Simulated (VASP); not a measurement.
**P2W: vacancies and antisites compared**

Wanted: a map of the native defects of P2W, all in one supercell and at one level. The start is a cell from a database of measured crystal structures.

Main program and level: VASP 6.6.1; PBEsol; plane waves and PAW (W, P), in the first sound run; inputs show where later runs differ.

## Step 1: The host crystal

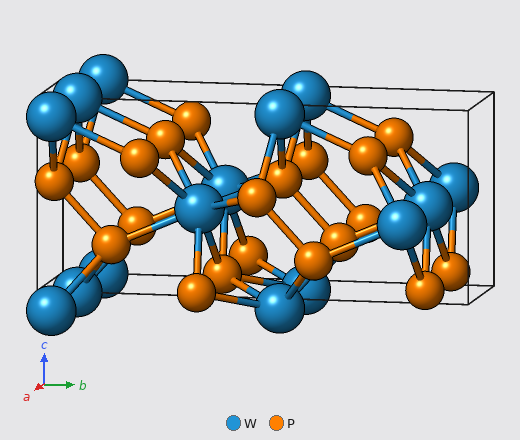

Start, viewed slightly off an axis; tungsten blue, phosphorus orange. 2×1×1 cells are drawn. This picture shows the conventional cell, with its axes. Some periodic images of atoms are drawn too.

## Step 2: The host at zero pressure

The later steps need the crystal at this functional's own lattice; a raised cutoff keeps the stress reliable while the cell changes.

INCAR

```
SYSTEM = P2W
PREC = Accurate
ENCUT = 350
EDIFF = 1E-06
NELM = 120
ISMEAR = 0
SIGMA = 0.05
LREAL = .FALSE.
ALGO = Normal
GGA = PS
NBANDS = 22
LORBIT = 11
LWAVE = .FALSE.
LCHARG = .FALSE.
KPAR = 8
IBRION = 2
NSW = 40
ISIF = 3
EDIFFG = -0.02
POTIM = 0.4
```

POSCAR

```
P2W
1.0
    1.5824500000     -5.5799500000      0.0000000000
    1.5824500000      5.5799500000      0.0000000000
    0.0000000000      0.0000000000      4.9732000000
W P
2 4
Direct
    0.0931400000      0.9068600000      0.5000000000
    0.9068600000      0.0931400000      0.0000000000
    0.2980000000      0.7020000000      0.3003000000
    0.7020000000      0.2980000000      0.8003000000
    0.4299000000      0.5701000000      0.6167000000
    0.5701000000      0.4299000000      0.1167000000
```

KPOINTS

```
Automatic mesh
0
Gamma
6 6 4
0 0 0
```

PAW data sets: W and P (PBE family, release 64).

Command:

```sh
> mpirun -np 8 vasp_std
```

Log:

```text
[banner, memory and clock lines left out]
running    8 mpi-ranks, on    1 nodes
 distrk:  each k-point on    1 cores,    8 groups
 distr:  one band on    1 cores,    1 groups

 POSCAR found type information on POSCAR W P
 POSCAR found :  2 types and       6 ions
|                                                                             |
|           W    W    AA    RRRRR   N    N  II  N    N   GGGG   !!!           |
|           W    W   A  A   R    R  NN   N  II  NN   N  G    G  !!!           |
|           W    W  A    A  R    R  N N  N  II  N N  N  G       !!!           |
|           W WW W  AAAAAA  RRRRR   N  N N  II  N  N N  G  GGG   !            |
|           WW  WW  A    A  R   R   N   NN  II  N   NN  G    G                |
|           W    W  A    A  R    R  N    N  II  N    N   GGGG   !!!           |
|                                                                             |
|     For optimal performance we recommend to set                             |
|       NCORE = 2 up to number-of-cores-per-socket                            |
|     NCORE specifies how many cores store one orbital (NPAR=cpu/NCORE).      |
|     This setting can greatly improve the performance of VASP for DFT.       |
|     The default, NCORE=1 might be grossly inefficient on modern             |
|     multi-core architectures or massively parallel machines. Do your        |
|     Unfortunately you need to use the default for GW and RPA                |
|     calculations (for HF NCORE is supported but not extensively tested      |
|     yet).                                                                   |
|                                                                             |

|                                                                             |
|               ----> ADVICE to this user running VASP <----                  |
|                                                                             |
|     You enforced a specific xc type in the INCAR file but a different       |
|     [... a line on the potential file left out ...]
|     I HOPE YOU KNOW WHAT YOU ARE DOING!                                     |
|                                                                             |

 LDA part: xc-table for (Slater+PW92), standard interpolation
 POSCAR, INCAR and KPOINTS ok, starting setup
 FFT: planning ... GRIDC
 FFT: planning ... GRID_SOFT
 FFT: planning ... GRID
 WAVECAR not read
 entering main loop
       N       E                     dE             d eps       ncg     rms          rms(c)
DAV:   1     0.777249945546E+02    0.77725E+02   -0.11039E+04  1716   0.938E+02
DAV:   2    -0.473287267576E+02   -0.12505E+03   -0.11628E+03  2148   0.217E+02
DAV:   3    -0.553815768419E+02   -0.80529E+01   -0.77814E+01  2386   0.515E+01
DAV:   4    -0.555585034398E+02   -0.17693E+00   -0.17595E+00  2282   0.774E+00
DAV:   5    -0.555631414628E+02   -0.46380E-02   -0.46352E-02  2386   0.115E+00    0.375E+01
DAV:   6    -0.539649119481E+02    0.15982E+01   -0.73201E+00  2664   0.133E+01    0.156E+01
DAV:   7    -0.537198475136E+02    0.24506E+00   -0.14068E+00  2322   0.703E+00    0.939E+00
DAV:   8    -0.536367111442E+02    0.83136E-01   -0.24189E-01  2412   0.312E+00    0.693E-01
DAV:   9    -0.536356817865E+02    0.10294E-02   -0.19078E-02  2234   0.783E-01    0.503E-01
DAV:  10    -0.536355321226E+02    0.14966E-03   -0.18090E-03  2138   0.249E-01    0.229E-01
DAV:  11    -0.536354845848E+02    0.47538E-04   -0.38316E-04  2342   0.111E-01    0.823E-02
DAV:  12    -0.536354873394E+02   -0.27545E-05   -0.65248E-05  2192   0.535E-02    0.176E-02
DAV:  13    -0.536354855597E+02    0.17797E-05   -0.57797E-06  2178   0.136E-02    0.748E-03
DAV:  14    -0.536354851068E+02    0.45289E-06   -0.15724E-06  1554   0.784E-03
   1 F= -.53635485E+02 E0= -.53634551E+02  d E =-.536355E+02
 curvature:   0.00 expect dE= 0.000E+00 dE for cont linesearch  0.000E+00
 trial: gam= 0.00000 g(F)=  0.444E-02 g(S)=  0.359E-01 ort = 0.000E+00 (trialstep = 0.100E+01)
 search vector abs. value=  0.404E-01
 bond charge predicted
       N       E                     dE             d eps       ncg     rms          rms(c)
DAV:   1    -0.536561508496E+02   -0.20665E-01   -0.11880E+00  1794   0.625E+00    0.236E+00
DAV:   2    -0.536394577979E+02    0.16693E-01   -0.35954E-02  2166   0.115E+00    0.157E+00
DAV:   3    -0.536316501659E+02    0.78076E-02   -0.22800E-02  1962   0.792E-01    0.364E-01
DAV:   4    -0.536314862335E+02    0.16393E-03   -0.10294E-03  2124   0.181E-01    0.133E-01
DAV:   5    -0.536314929545E+02   -0.67210E-05   -0.63688E-05  2418   0.410E-02    0.558E-02
DAV:   6    -0.536314952985E+02   -0.23440E-05   -0.84094E-06  2124   0.158E-02    0.843E-03
DAV:   7    -0.536314953491E+02   -0.50614E-07   -0.61139E-07  1368   0.558E-03
   2 F= -.53631495E+02 E0= -.53630497E+02  d E =0.398976E-02
[...]
3 F= -.53644829E+02 E0= -.53643866E+02  d E =-.934430E-02
[...]
4 F= -.53646180E+02 E0= -.53645183E+02  d E =-.135074E-02
[...]
5 F= -.53646255E+02 E0= -.53645250E+02  d E =-.142575E-02
[...]
6 F= -.53646846E+02 E0= -.53645831E+02  d E =-.590627E-03
 trial-energy change:   -0.000591  1 .order   -0.000589   -0.000865   -0.000312
 step:   1.4805(harm=  1.4805)  dis= 0.00447  next Energy=   -53.646932 (dE=-0.677E-03)
 bond charge predicted
       N       E                     dE             d eps       ncg     rms          rms(c)
DAV:   1    -0.536469200758E+02   -0.74257E-04   -0.98255E-03  1716   0.539E-01    0.551E-02
DAV:   2    -0.536469403583E+02   -0.20282E-04   -0.44791E-04  2242   0.139E-01    0.259E-02
DAV:   3    -0.536469359031E+02    0.44552E-05   -0.14738E-05  2418   0.232E-02    0.168E-02
DAV:   4    -0.536469333646E+02    0.25385E-05   -0.62103E-06  2154   0.128E-02    0.409E-03
DAV:   5    -0.536469333980E+02   -0.33438E-07   -0.68355E-07  1248   0.572E-03
   7 F= -.53646933E+02 E0= -.53645917E+02  d E =-.678243E-03
 curvature:  -1.03 expect dE=-0.834E-04 dE for cont linesearch -0.464E-09
 trial: gam= 0.08674 g(F)=  0.231E-04 g(S)=  0.581E-04 ort =-0.757E-06 (trialstep = 0.105E+01)
 search vector abs. value=  0.906E-04
 reached required accuracy - stopping structural energy minimisation
```

The job ended after 50 s (8 MPI ranks of Intel Xeon Platinum 8488C (Sapphire Rapids), shared host; peak memory 1.9 GiB).

Lines that name or quote the potential files are left out of all logs, and their timing lines are given in words.

From OUTCAR (step 2):

```text
ion  position               nearest neighbor table
   1  0.093  0.907  0.500-   5 2.48   5 2.48   6 2.49   6 2.49   4 2.49   4 2.49   3 2.49   2 3.24
                             2 3.24
   2  0.907  0.093  0.000-   6 2.48   6 2.48   5 2.49   5 2.49   3 2.49   3 2.49   4 2.49   1 3.24
                             1 3.24
   3  0.298  0.702  0.300-   5 2.15   2 2.49   2 2.49   1 2.49
   4  0.702  0.298  0.800-   6 2.15   1 2.49   1 2.49   2 2.49
   5  0.430  0.570  0.617-   3 2.15   1 2.48   1 2.48   2 2.49   2 2.49   6 2.94   6 2.94
   6  0.570  0.430  0.117-   4 2.15   2 2.48   2 2.48   1 2.49   1 2.49   5 2.94   5 2.94

  LATTYP: Found a base centered orthorhombic cell.
 ALAT       =     3.1649000000
 B/A-ratio  =     3.5261461658
 C/A-ratio  =     1.5713608645

 Subroutine GETGRP returns: Found  4 space group operations
 (whereof  2 operations were pure point group operations)

The static configuration has the point symmetry C_1h.
 The point group associated with its full space group is C_2v.

 Found     39 irreducible k-points:

   k-points           NKPTS =     39   k-points in BZ     NKDIM =     39   number of bands    NBANDS=     22

   dimension x,y,z NGX =    36 NGY =   36 NGZ =   30
   dimension x,y,z NGXF=    72 NGYF=   72 NGZF=   60

   ENCUT  =  350.0 eV  25.72 Ry    5.07 a.u.   8.85  8.85  7.59*2*pi/ulx,y,z

   NELECT =      32.0000    total number of electrons

 k-points in reciprocal lattice and weights: Automatic mesh
   0.00000000  0.00000000  0.00000000       0.007
   0.16666667 -0.00000000  0.00000000       0.028
   0.33333333 -0.00000000  0.00000000       0.028
   0.50000000  0.00000000  0.00000000       0.014
   0.16666667  0.16666667  0.00000000       0.014
   0.33333333  0.16666667  0.00000000       0.028
   0.50000000  0.16666667  0.00000000       0.028
  -0.33333333  0.16666667  0.00000000       0.028
  -0.16666667  0.16666667  0.00000000       0.014
[...]
-0.33333333  0.33333333  0.50000000       0.014
   0.50000000  0.50000000  0.50000000       0.007

 average (electrostatic) potential at core
       1 -36.0252       2 -36.0252       3 -79.6650       4 -79.6650       5 -79.9438
       6 -79.9438

 E-fermi :   9.3660

 k-point     1 :       0.0000    0.0000    0.0000
  band No.  band energies     occupation
    ...
     12       6.7401      2.00000
     13       7.1251      2.00000
     14       7.7635      2.00000
     15       8.0357      2.00000
     16       8.3955      2.00000
     17       9.6023      0.00000
     18      10.6351      0.00000
     19      10.6733      0.00000
     20      11.3021      0.00000
     21      12.1600      0.00000
    ...

 k-point     2 :       0.1667   -0.0000    0.0000
  band No.  band energies     occupation
    ...
     12       6.5416      2.00000
     13       6.8208      2.00000
     14       7.4208      2.00000
     15       8.3389      2.00000
     16       8.9663      2.00000
     17      10.1161      0.00000
     18      10.2776      0.00000
     19      11.3963      0.00000
     20      11.5087      0.00000
     21      12.2236      0.00000
    ...

 k-point     3 :       0.3333   -0.0000    0.0000
  band No.  band energies     occupation
    ...
     12       6.0043      2.00000
     13       6.0768      2.00000
     14       6.8068      2.00000
     15       7.8713      2.00000
     16       9.3599      1.13847
     17      10.5590      0.00000
     18      10.9854      0.00000
     19      11.1294      0.00000
     20      12.2463      0.00000
     21      12.3371      0.00000
    ...

  Total       -0.0703117      0.0592031     -0.0242489      0.0000000      0.0000000      0.0000000
  in kB       -1.2991893      1.0939301     -0.4480608      0.0000000      0.0000000      0.0000000
  external PRESSURE =      -0.2177733 kB  Pullay stress =       0.0000000 kB

  energy-cutoff  :      350.00
  volume of cell :       86.71
      direct lattice vectors                 reciprocal lattice vectors
     1.576567083 -5.561439622  0.000000000     0.317144767 -0.089904779  0.000000000
     1.576567083  5.561439622  0.000000000     0.317144767  0.089904779  0.000000000
     0.000000000  0.000000000  4.944655770     0.000000000  0.000000000  0.202238547

 POSITION                                       TOTAL-FORCE (eV/Angst)
 -----------------------------------------------------------------------------------
      1.57657      4.52889      2.47468         0.000000      0.007670      0.007413
      1.57657     -4.52889      0.00235         0.000000     -0.007670      0.007413
      1.57657      2.26084      1.48024         0.000000     -0.009520     -0.004204
      1.57657     -2.26084      3.95257         0.000000      0.009520     -0.004204
      1.57657      0.78242      3.05166         0.000000      0.008184     -0.003209
      1.57657     -0.78242      0.57933         0.000000     -0.008184     -0.003209
 -----------------------------------------------------------------------------------
    total drift:                               -0.000000     -0.000000      0.000414

  FREE ENERGIE OF THE ION-ELECTRON SYSTEM (eV)
  ---------------------------------------------------
  free  energy   TOTEN  =       -53.6469333980 eV

  energy  without entropy=      -53.6449012985  energy(sigma->0) =      -53.64591735

 reached required accuracy - stopping structural energy minimisation

 total charge
# of ion       s       p       d       tot
------------------------------------------
    1        0.562   0.685   4.481   5.728
    2        0.562   0.685   4.481   5.728
    3        1.030   1.454   0.000   2.484
    4        1.030   1.454   0.000   2.484
    5        1.021   1.467   0.000   2.488
    6        1.021   1.467   0.000   2.488
--------------------------------------------------
tot          5.226   7.214   8.961  21.401

[... 3 further parts left out ...]
```

CONTCAR:

```
P2W
   1.00000000000000
     1.5765670831712730   -5.5614396216571027    0.0000000000000000
     1.5765670831712730    5.5614396216571027    0.0000000000000000
     0.0000000000000000    0.0000000000000000    4.9446557698262001
  W               P
     2     4
Direct
     0.0928313267398497    0.9071686732601502    0.5004750322416148
     0.9071686732601502    0.0928313267398497    0.0004750322416150
     0.2967392415572028    0.7032607584427971    0.2993623199921139
     0.7032607584427971    0.2967392415572028    0.7993623199921139
     0.4296570009403623    0.5703429990596376    0.6171626477662728
     0.5703429990596376    0.4296570009403623    0.1171626477662728
```

The k-mesh is coarse for a metal. The PAW data sets were made with PBE, which is usual practice but a small mismatch for other functionals. The data set W keeps the semicore shell frozen, which is cheaper and a little less accurate. The run keeps the 4 symmetry operations of its start, so it cannot find a distortion of lower symmetry.

Relaxation path:

```csv
step,energy less that of the first step (eV),largest force (eV/Å),pressure (GPa),volume (Å³)
1,0.0000,0.1656,-2.49,87.83
2,0.0040,0.1686,3.51,85.54
3,-0.0093,0.1585,0.17,86.77
4,-0.0107,0.0630,-0.01,86.79
5,-0.0108,0.0837,-0.07,86.79
6,-0.0114,0.0359,-0.04,86.74
7,-0.0114,0.0107,-0.02,86.71
```

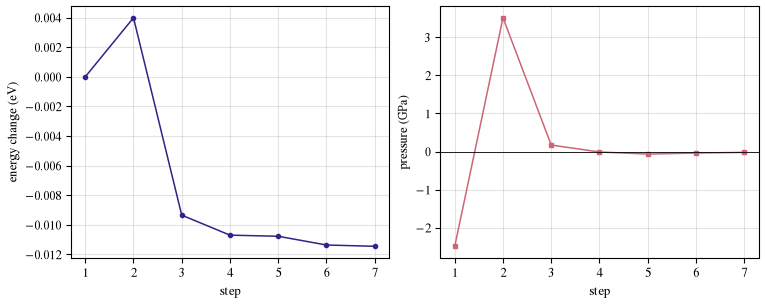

Energy and pressure along the relaxation.

```csv
"conventional cell, symmetrised",before,after,change
a (Å),3.165,3.153,-0.4 %
b (Å),11.160,11.123,-0.3 %
c (Å),4.973,4.945,-0.6 %
volume (Å³/atom),14.64,14.45,-1.3 %
```

The atoms that moved most (Å, as changes of fractional coordinates times the final cell):

```csv
atom,dx,dy,dz,length
P4,0.000,-0.014,-0.005,0.015
P3,0.000,0.014,-0.005,0.015
```

The relaxed structure:

```xyz
6
Lattice="1.5766 -5.5614 0.0000 1.5766 5.5614 0.0000 0.0000 0.0000 4.9447" Properties=species:S:1:pos:R:3 pbc="T T T"
W     1.5766    4.5289    2.4747
W     1.5766   -4.5289    0.0023
P     1.5766    2.2608    1.4802
P     1.5766   -2.2608    3.9526
P     1.5766    0.7824    3.0517
P     1.5766   -0.7824    0.5793
```

Numbers from this step:

- electronic cycles: 47
- electrons: 32
- free energy (TOTEN): -53.6469 eV
- energy at zero smearing: -53.6459 eV
- Fermi energy: 9.366 eV
- metallic: yes

The run ended after 7 ionic steps, 0.011 eV below its first step, once forces and stress met EDIFFG = -0.02.

[end of part 1 of 7]

[Lines on the potential files, build, host, timing and source positions are cut from VASP's logs without a mark.]

[Logs are printed without paths, hosts, clocks, repeated set-up lines and the standing remarks that a program may print on its own settings, such as how far it seeks lower states.]

[Hosts, paths, dates, database ids (printed as entryN), source tags and the programs' standing remarks are cut or masked in the printed files.]

[Runs that stopped without an error message from VASP are left out.]

[In band tables of VASP the shares of atoms and orbitals are scaled to a sum of 1 inside the atoms' spheres.]
